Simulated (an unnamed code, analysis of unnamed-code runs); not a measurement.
# electron on Fe: energy with the carrier kept on the first site against fraction of the hop, fitted and tested on a withheld row

System: electron on Fe, 16 Fe, 16 Cl and 16 O in the cell. Cell as run: a = 10.151, b = 10.151, c = 8.336 Å, angles 90.0, 90.0, 80.5°, 48 atoms. From the study “Moving an added electron between Fe sites in FeClO (Pmmn)”.

Method: energies of the points on the straight line between the two relaxed structures, PBEsol+U (Fe d 4.5 eV); PAW set soft_1 (analysis of the unnamed code runs 0.2.0). Settings shared by all rows: cutoff 420 eV, 1×1×1 k-mesh, smearing width 0.01 eV. The cell carries charge −1 in a uniform background. A straight line need not be the lowest path, so the true barrier at this U can be lower, or higher if the ends can still break their symmetry. The magnetic order was assumed and need not be the ground state. The total moment is locked, so a carrier of the other spin direction was not tried. What this leaves open: sampling at the zone centre alone can move energies of charged and open-shell states by tenths of an eV or more in cells of this size; the images are only 8.3 Å apart; gap and trapping depend on the U chosen (Fe d 4.5 eV).

Atoms on the straight line between the two relaxed structures; the second site's minimum lies at 0.000 eV.

The table, with one value held back:

```csv
fraction of the hop,energy with the carrier kept on the first site (eV)
0,0.0000
0.125,0.0131
0.25,0.0524
0.375,?
0.5,0.2070
0.625,0.3212
```

**Question.** Choose a law, fit it, and give the withheld energy with the carrier kept on the first site (fraction of the hop = 0.375).

**Law.** A carrier kept on its first site sees a nearly harmonic surface as the atoms move towards the structure of the second site, so its energy rises as λ x² from the minimum, with a cubic term for anharmonicity. In symbols, E = c2 x² + c3 x³, with energy with the carrier kept on the first site in eV.

**Fit.** Least squares on 4 rows gives c2 = 0.84984 and c3 = -0.044027.

```csv
fraction of the hop,computed,fit,computed − fit
0.125,0.0131,0.01319,-0.00009
0.25,0.0524,0.05243,-0.00003
0.5,0.2070,0.20696,0.00004
0.625,0.3212,0.32122,-0.00002
```

Carried on to x = 1 the fit gives c2 + c3 = 0.806 eV, an estimate of the reorganisation energy beyond the rows computed; at x = 1/2 it gives 0.207 eV.

**Prediction.** At fraction of the hop = 0.375 the law predicts 0.11719 eV. The computed value is 0.1172 eV, within one unit of its last digit of the prediction. The row lies between fitted rows, so this is an interpolation. The miss is of the size of the rounding of the printed values.

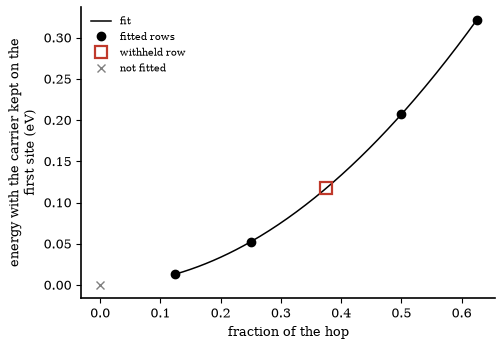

The rows, the fitted law and the withheld row.

Measured cost of this study's runs, whether or not they are used above (unnamed code, PBEsol+U, spin-polarised, FeClO, cutoff 420 eV), all on 1 × NVIDIA GB200 (shared by up to 2 runs) with 32 threads of Arm Neoverse V2, shared host:

| run | atoms | charge | k-mesh | runs | wall time |
| --- | --- | --- | --- | --- | --- |
| cell relaxation | 6 | 0 | 8×7×4 | 1 | 11 s |
| relaxation of atoms | 48 | 0 | 1×1×1 | 1 | 4.3 s |
| relaxation of atoms | 48 | -1 | 1×1×1 | 2 | 6.6 to 7.5 s each |
| SCF, from a saved state | 48 | -1 | 1×1×1 | 10 | 2.1 to 3.4 s each |
| SCF | 48 | -1 | 1×1×1 | 1 | 4.1 s |

Each time is that of one step. Some steps read the files of earlier runs, which need not all be listed here.

[Logs are printed without paths, hosts, clocks, repeated set-up lines and the standing remarks that a program may print on its own settings, such as how far it seeks lower states.]

[Hosts, paths, dates, database ids (printed as entryN), source tags and the programs' standing remarks are cut or masked in the printed files.]
